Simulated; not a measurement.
# Relaxation around H on the S site in MgS

H on the S site in MgS, a crystal with space group Fm3̄m: charge state +1, in a supercell of 54 atoms. The atoms were relaxed with PBEsol.

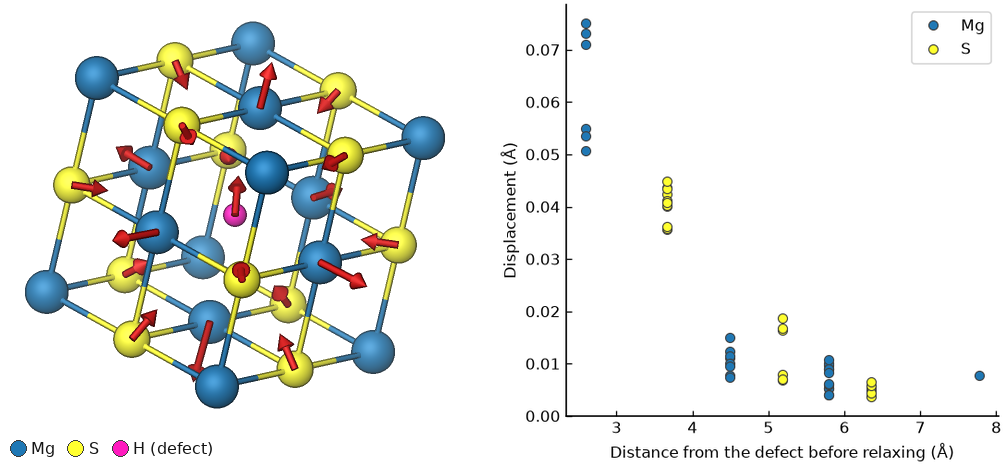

Left: the surroundings of the defect before relaxing, with arrows 20 times as long as the displacements. Right: how far each other atom moves.

The nearest neighbours of the H atom are six Mg. Their distance from it grows from 2.59 to 2.65 Å on average. They don't all do so alike: afterwards they lie between 2.61 and 2.70 Å away. The largest displacement of another atom is 0.08 Å; beyond 5.5 Å, half the shortest distance between a defect and its periodic image, no atom moves by more than 0.02 Å.

Run time: 39 s on 4 threads of Arm Neoverse V2, shared host (relaxation of atoms, PBEsol, Mg27HS26, 54 atoms, charge +1, k-mesh 1×1×1, cutoff 420 eV).
